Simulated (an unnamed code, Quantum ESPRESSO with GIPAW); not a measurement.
# 31P and 11B NMR of BPO4, calculated

Aim: the magnetic shielding tensor of every site in BPO4 and the field gradients at its nuclei.

Main program and level: Quantum ESPRESSO with GIPAW 8.0dev (patched build); DFT, LDA, plane-wave PAW (pslibrary 1.0.0 recipes), scalar-relativistic, GIPAW; a patched development version of the program.

**1. Set-up**

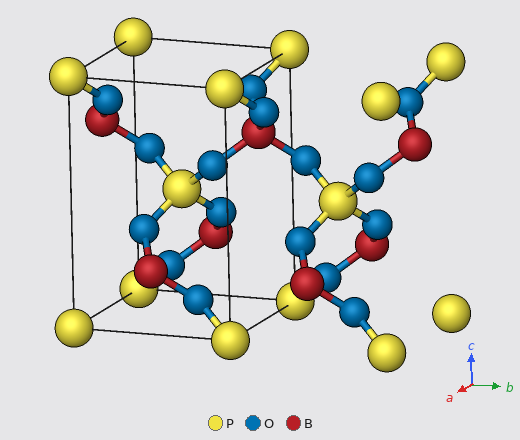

Start, viewed slightly off an axis; phosphorus yellow, oxygen blue, boron red. 1×2×1 cells are drawn. This picture shows the conventional cell, with its axes. Bonds to atoms that aren't drawn are left out. Some periodic images of atoms are drawn too.

The cell is an entry of the Crystallography Open Database; it need not be the form that is stable at ambient conditions.

This structure had its atoms relaxed beforehand (DFT, LDA, plane-wave PAW, default files (PAW set soft_2), scalar-relativistic, the unnamed code), starting from the database entry, since shieldings follow bond lengths closely.

**2. Ground state**

GIPAW is a response on top of the ground state, so the wavefunctions come first. Their errors pass straight into the induced current, hence the tight threshold. No empty states are asked for: the response is solved without them. The mesh has a spacing of 0.35 Å⁻¹ at most. The PAW files were made with ld1.x from the pslibrary 1.0.0 recipes, with GIPAW reconstruction switched on.

scf.in reads:

```
&control
  calculation = 'scf'
  prefix = 'x'
  outdir = './tmp/'
  pseudo_dir = './'
/
&system
  ibrav = 0
  nat = 6
  ntyp = 3
  ecutwfc = 55
  ecutrho = 330
  nbnd = 16
/
&electrons
  conv_thr = 1.0d-10
  mixing_beta = 0.7
  electron_maxstep = 100
/
ATOMIC_SPECIES
  P 30.974 P.lda-n-kjpaw_psl.1.0.0-gipaw.UPF
  O 15.999 O.lda-n-kjpaw_psl.1.0.0-gipaw.UPF
  B 10.810 B.lda-n-kjpaw_psl.1.0.0-gipaw.UPF
CELL_PARAMETERS angstrom
  -2.16600000 2.16600000 3.32000000
  2.16600000 -2.16600000 3.32000000
  2.16600000 2.16600000 -3.32000000
ATOMIC_POSITIONS crystal
  P 0.00000000 -0.00000000 0.00000000
  O 0.01174768 0.61340995 0.87925097
  O 0.86750330 0.98825232 0.60166227
  O 0.73415898 0.13249670 0.12074903
  O 0.38659005 0.26584102 0.39833773
  B 0.75000000 0.25000000 0.50000000
K_POINTS automatic
  6 6 6 0 0 0
```

Run with:

```sh
$ mpirun -np 2 pw.x -nk 2 -in scf.in > scf.out
```

Output:

```text
using ibrav=0 with symmetry is DISCOURAGED, use correct ibrav instead

     bravais-lattice index     =            0
     lattice parameter (alat)  =       8.5364  a.u.
     unit-cell volume          =     420.4473 (a.u.)^3
     number of atoms/cell      =            6
     number of atomic types    =            3
     number of electrons       =        32.00
     number of Kohn-Sham states=           16
     kinetic-energy cutoff     =      55.0000  Ry
     charge density cutoff     =     330.0000  Ry
     scf convergence threshold =      1.0E-10
     mixing beta               =       0.7000
     number of iterations used =            8  plain     mixing
     Exchange-correlation= SLA-PZ-NOGX-NOGC
                           (   1   1   0   0   0   0   0)
[...]
P                 5.00    30.97400     P ( 1.00)
     O                 6.00    15.99900     O ( 1.00)
     B                 3.00    10.81000     B ( 1.00)

      4 Sym. Ops. (no inversion) found
[...]
number of k points=    36
[...]
Dense  grid:    42585 G-vectors     FFT dimensions: (  50,  50,  50)

     Smooth grid:    23181 G-vectors     FFT dimensions: (  45,  45,  45)

     Check: negative core charge=   -0.000004

     Initial potential from superposition of free atoms

     starting charge      31.9996, renormalised to      32.0000
     Starting wfcs are   24 randomized atomic wfcs

     Self-consistent Calculation

     iteration #  1     ecut=    55.00 Ry     beta= 0.70
     Davidson diagonalization with overlap
     ethr =  1.00E-02,  avg # of iterations =  2.0

     total energy              =    -226.67710669 Ry
     estimated scf accuracy    <       1.49579124 Ry

     iteration #  2     ecut=    55.00 Ry     beta= 0.70
     Davidson diagonalization with overlap
     ethr =  4.67E-03,  avg # of iterations =  6.0

     total energy              =    -227.49318664 Ry
     estimated scf accuracy    <       0.77201657 Ry

     iteration #  3     ecut=    55.00 Ry     beta= 0.70
     Davidson diagonalization with overlap
     ethr =  2.41E-03,  avg # of iterations =  2.0

     total energy              =    -227.45683796 Ry
     estimated scf accuracy    <       0.17620710 Ry

[...]
total energy              =    -227.60906049 Ry
[...]
iteration # 36     ecut=    55.00 Ry     beta= 0.70
     Davidson diagonalization with overlap
     ethr =  5.78E-13,  avg # of iterations =  1.8

     total energy              =    -227.60906049 Ry
     estimated scf accuracy    <          1.1E-10 Ry

     iteration # 37     ecut=    55.00 Ry     beta= 0.70
     Davidson diagonalization with overlap
     ethr =  3.55E-13,  avg # of iterations =  3.3

     End of self-consistent calculation
     [one-electron energies left out]

!    total energy              =    -227.60906049 Ry
     total all-electron energy =     -1330.186399 Ry
     estimated scf accuracy    <          2.6E-11 Ry

     The total energy is the sum of the following terms:
     one-electron contribution =     -66.32350003 Ry
     hartree contribution      =      51.40798103 Ry
     xc contribution           =     -37.41159104 Ry
     ewald contribution        =     -95.83564158 Ry
     one-center paw contrib.   =     -79.44630886 Ry

     convergence has been achieved in  37 iterations
[...]
JOB DONE.
```

Run time: 2.1 min. Hardware: 2 MPI ranks of Arm Neoverse V2, shared host; peak memory 0.3 GiB; 4.1 min of CPU time.

It converged in 37 cycles to an estimated accuracy of 3e-11 Ry, on 36 irreducible k-points.

**3. GIPAW: job nmr**

The job finds the current that a weak uniform field induces (applied as a long wave, q_gipaw) and the field that this current makes at each nucleus. On atoms with p or d valence electrons much of the paramagnetic part arises close to the nucleus, where the PAW partial waves rebuild the true states. pawproj makes the reconstruction use the PAW data sets' own projectors.

nmr.in reads:

```
&inputgipaw
  job = 'nmr'
  prefix = 'x'
  tmp_dir = './tmp/'
  restart_mode = 'from_scratch'
  verbosity = 'low'
  q_gipaw = 0.01
  spline_ps = .true.
  conv_threshold = 1.0d-14
  use_nmr_macroscopic_shape = .true.
  pawproj(1) = .true.
  pawproj(2) = .true.
  pawproj(3) = .true.
/
```

Run with:

```sh
$ mpirun -np 2 gipaw.x -nk 2 -in nmr.in > nmr.out
```

Output:

```text
[banner, memory and clock lines left out]
[a note of our patched build left out]

     Parallelizing q-star over 1 images

     IMPORTANT: XC functional enforced from input :
     Exchange-correlation= PZ
                           (   1   1   0   0   0   0   0)
     Any further DFT definition will be discarded
     Please, verify this is what you really want

     Check: negative core charge=   -0.000004
[...]
alpha_pv=     42.1477 eV

     spline_ps is .false., expect some extrapolation errors

     q-space interpolation up to    66.00 Rydberg

     GIPAW job: nmr
     NMR macroscopic correction: yes
             0.6667          0.0000          0.0000
             0.0000          0.6667          0.0000
             0.0000          0.0000          0.6667
[...]
Computing the magnetic susceptibility     isolve=0    ethr=  0.1000E-13
     Starting from scratch
     k-point #    1 of    18      pool #  1    cpu time:       1.3
[...]
End of magnetic susceptibility calculation

     f-sum rule (1st term):
           -30.0761          0.0005         -0.0000
            -0.0005        -30.0761         -0.0000
             0.0000         -0.0000        -30.0748

     f-sum rule (2nd term):
            -0.7983         -0.0005         -0.0000
             0.0005         -0.7983         -0.0000
            -0.0000         -0.0000         -0.7997

     f-sum rule (should be   -30.8729):
           -30.8744          0.0000         -0.0000
            -0.0000        -30.8744         -0.0000
             0.0000         -0.0000        -30.8745

[... susceptibilities left out ...]
     Contributions to the NMR chemical shifts: -------------------------------

     Macroscopic shape contribution in ppm:                    8.65
             8.6496          0.0815         -0.0000
            -0.0815          8.6496          0.0000
            -0.0000         -0.0000          8.6479

     Core contribution in ppm:

     Atom  1  P   pos: (  0.000000  0.000000  0.000000)  core sigma:         906.61
     Atom  2  O   pos: (  0.710092  0.133103 -0.186749)  core sigma:         269.57
     Atom  3  O   pos: (  0.346393  0.230596  0.921710)  core sigma:         269.57
     Atom  4  O   pos: ( -0.230596  0.346393  0.548212)  core sigma:         269.57
     Atom  5  O   pos: (  0.133103  0.248900  0.186749)  core sigma:         269.57
     Atom  6  B   pos: (  0.000000  0.479496  0.367481)  core sigma:         163.91

     Bare contribution in ppm:

     Atom  1  P   pos: (  0.000000  0.000000  0.000000)  bare sigma:         -41.80
[...]
Atom  2  O   pos: (  0.710092  0.133103 -0.186749)  bare sigma:          44.11
[...]
Atom  3  O   pos: (  0.346393  0.230596  0.921710)  bare sigma:          44.11
[...]
Atom  4  O   pos: ( -0.230596  0.346393  0.548212)  bare sigma:          44.11
[...]
Atom  5  O   pos: (  0.133103  0.248900  0.186749)  bare sigma:          44.11
[...]
Atom  6  B   pos: (  0.000000  0.479496  0.367481)  bare sigma:         -45.17
[...]
Diamagnetic contribution in ppm:

     Atom  1  P   pos: (  0.000000  0.000000  0.000000)  dia sigma:          -1.88
[...]
Atom  2  O   pos: (  0.710092  0.133103 -0.186749)  dia sigma:          19.18
[...]
Atom  3  O   pos: (  0.346393  0.230596  0.921710)  dia sigma:          19.18
[...]
Atom  4  O   pos: ( -0.230596  0.346393  0.548212)  dia sigma:          19.18
[...]
Atom  5  O   pos: (  0.133103  0.248900  0.186749)  dia sigma:          19.18
[...]
Atom  6  B   pos: (  0.000000  0.479496  0.367481)  dia sigma:           2.99
[...]
Paramagnetic contribution in ppm:

     Atom  1  P   pos: (  0.000000  0.000000  0.000000)  para sigma:        -585.43
[...]
Atom  2  O   pos: (  0.710092  0.133103 -0.186749)  para sigma:          30.85
[...]
Atom  3  O   pos: (  0.346393  0.230596  0.921710)  para sigma:          30.85
[...]
Atom  4  O   pos: ( -0.230596  0.346393  0.548212)  para sigma:          30.85
[...]
Atom  5  O   pos: (  0.133103  0.248900  0.186749)  para sigma:          30.85
[...]
Atom  6  B   pos: (  0.000000  0.479496  0.367481)  para sigma:         -29.49
[...]
Paramagnetic US occ-occ contribution in ppm:

     Atom  1  P   pos: (  0.000000  0.000000  0.000000)  para_oo sigma:          -5.84
[...]
Atom  2  O   pos: (  0.710092  0.133103 -0.186749)  para_oo sigma:          -3.19
[...]
Atom  3  O   pos: (  0.346393  0.230596  0.921710)  para_oo sigma:          -3.19
[...]
Atom  4  O   pos: ( -0.230596  0.346393  0.548212)  para_oo sigma:          -3.19
[...]
Atom  5  O   pos: (  0.133103  0.248900  0.186749)  para_oo sigma:          -3.19
[...]
Atom  6  B   pos: (  0.000000  0.479496  0.367481)  para_oo sigma:          -0.17
[...]
Paramagnetic US L_R Q_R contribution in ppm:

     Atom  1  P   pos: (  0.000000  0.000000  0.000000)  para_lq sigma:          24.80
[...]
Atom  2  O   pos: (  0.710092  0.133103 -0.186749)  para_lq sigma:        -202.53
[...]
Atom  3  O   pos: (  0.346393  0.230596  0.921710)  para_lq sigma:        -202.53
[...]
Atom  4  O   pos: ( -0.230596  0.346393  0.548212)  para_lq sigma:        -202.53
[...]
Atom  5  O   pos: (  0.133103  0.248900  0.186749)  para_lq sigma:        -202.53
[...]
Atom  6  B   pos: (  0.000000  0.479496  0.367481)  para_lq sigma:          -3.42
[...]
Total NMR chemical shifts in ppm: ---------------------------------------
     (adopting the Simpson convention for anisotropy and asymmetry)-----------

     Atom  1  P   pos: (  0.000000  0.000000  0.000000)  Total sigma:         305.11
           300.6459        -40.8131         -0.0000
            40.8131        300.6459         -0.0000
            -0.0000         -0.0000        314.0382

     P       1    anisotropy:     13.39    eta:    0.0000
[...]
Atom  2  O   pos: (  0.710092  0.133103 -0.186749)  Total sigma:         166.63
           185.1205        -13.0424         28.9788
           -16.9057        145.1638        -17.2649
            22.9581        -16.0025        169.6069

     O       2    anisotropy:     67.66    eta:    0.3296
[...]
Atom  3  O   pos: (  0.346393  0.230596  0.921710)  Total sigma:         166.63
[... its tensor is left out ...]
     Atom  4  O   pos: ( -0.230596  0.346393  0.548212)  Total sigma:         166.63
[... its tensor is left out ...]
     Atom  5  O   pos: (  0.133103  0.248900  0.186749)  Total sigma:         166.63
[... its tensor is left out ...]
     Atom  6  B   pos: (  0.000000  0.479496  0.367481)  Total sigma:          97.31
            96.3061          4.7500         -0.0000
            -4.7500         96.3061          0.0000
            -0.0000          0.0000         99.3323

     B       6    anisotropy:      3.03    eta:    0.0000
[...]
```

The job ended after 11 min (2 MPI ranks; peak memory 0.24 GiB).

The f-sum rule is met to 0.0016 of 30.9 (0.005 %). Converged shieldings require that this miss be small, but a small miss does not prove them.

From the symmetric part of each tensor, with principal values σ11 ≤ σ22 ≤ σ33: σ_iso is their mean, the span is σ33 − σ11 and the skew 3(σ_iso − σ22)/span. (gipaw.x prints an anisotropy in another convention.)

| site | atom no. | atoms in cell | σ_iso (ppm) | span (ppm) | skew |
| --- | --- | --- | --- | --- | --- |
| P | 1 | 1 | 296.5 | 13.4 | 1.00 |
| O | 2 | 4 | 158.0 | 75.1 | 0.60 |
| B | 6 | 1 | 88.7 | 3.0 | 1.00 |

The printed totals hold a macroscopic shape term of 8.6 ppm, which is taken off the shieldings here and below (some reference lines add a sphere's term back, as they say). It is the term of a spherical sample, from the valence susceptibility, a rough estimate, since the susceptibility converges slowly and lacks part of the PAW terms. Differences within the crystal don't depend on it, but shieldings of different compounds can't be compared to better than a few ppm without it.

An axis of order three or more runs through P and B, so two principal values coincide and the skew is ±1. In this run the largest span is that of O (site symmetry 1), with principal values 128.0, 142.9 and 203.1 ppm.

(Continued in part 2 of 2.)

[Banner, clock, file and message-heading lines were taken out of the pw.x and gipaw.x logs.]

[Logs are printed without paths, hosts, clocks, repeated set-up lines and the standing remarks that a program may print on its own settings, such as how far it seeks lower states.]

[Hosts, paths, dates, database ids (printed as entryN), source tags and the programs' standing remarks are cut or masked in the printed files.]

[Where no reference line passes its bar on scatter, no shift is given, so a measured shift of this compound may stand uncompared.]
